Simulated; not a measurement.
The crystal is TiO2 (C2/c).

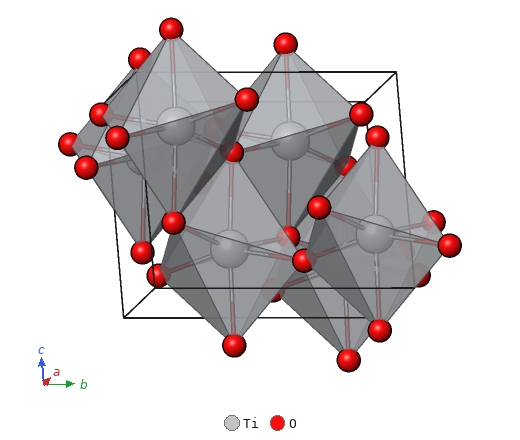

The structure (titanium light grey, oxygen red). Some periodic images of atoms are drawn too.

```cif
data_structure
_symmetry_space_group_name_H-M 'P 1'
_symmetry_Int_Tables_number 1
_cell_length_a 3.8273
_cell_length_b 3.8273
_cell_length_c 5.4720
_cell_angle_alpha 109.893
_cell_angle_beta 109.893
_cell_angle_gamma 90.013
_cell_volume 70.26
loop_
_atom_site_label
_atom_site_type_symbol
_atom_site_fract_x
_atom_site_fract_y
_atom_site_fract_z
_atom_site_occupancy
Ti1 Ti 0.13411 0.86589 0.25000 1
Ti2 Ti 0.86589 0.13411 0.75000 1
O3 O 0.33122 0.08876 0.66715 1
O4 O 0.66878 0.91124 0.33285 1
O5 O 0.91124 0.66878 0.83285 1
O6 O 0.08876 0.33122 0.16715 1
```

The cell and positions are those that the Materials Project relaxed with its own functionals (PBE, PBE+U or r2SCAN), kept fixed. This is not the form that TiO2 usually takes at ambient conditions.

Gaps computed with an electronic-structure code without a self-energy: LDA 1.94 eV and PBE0 4.25 eV.

**Question.** Estimate the G0W0@LDA gap with 6×6×4 mesh, 556 empty bands, screening to 230 eV, PAW set soft_1 files.

About 3.54 eV: on its mesh the run moves the gap from 1.98 eV by +1.60 eV, and the mesh misses the edges by 0.04 eV. Among the scalar-relativistic levels given, PBE0 is nearest (+0.71 eV). Bands and cutoff are finite, so the gap is not at the basis limit. The miss can reach some tenths of an eV and take either sign; the mesh is an error of its own.

Run times and hardware (TiO2, 6 atoms, cutoff 420 eV), all on 1 × NVIDIA H100 80GB HBM3 (shared by up to 6 runs) with 3 threads of AMD EPYC 7R13 (Zen 3), shared host:

| run | level | k-mesh | empty bands | screening cutoff | frequencies | wall time |
| --- | --- | --- | --- | --- | --- | --- |
| SCF and bands | LDA | 6×6×6 | – | – | – | 14 s |
| G0W0 | LDA | 6×6×4 | 556 | 230 eV | contour deformation | 6.3 min |
| SCF and bands | PBE0 | 4×4×4 | – | – | – | 31 s |

[Paths, hosts, dates, memory and timing lines, banners, echoed tables and standing remarks are left out of the program output.]

[Logs are printed without paths, hosts, clocks, repeated set-up lines and the standing remarks that a program may print on its own settings, such as how far it seeks lower states.]

[Runs of the session that timed out or met a known fault of the program may be left out.]

[Cells called generated may have been cut or substituted from an entry of the Crystallography Open Database or the Materials Project.]

[Hosts, paths, dates, database ids (printed as entryN), source tags and the programs' standing remarks are cut or masked in the printed files.]
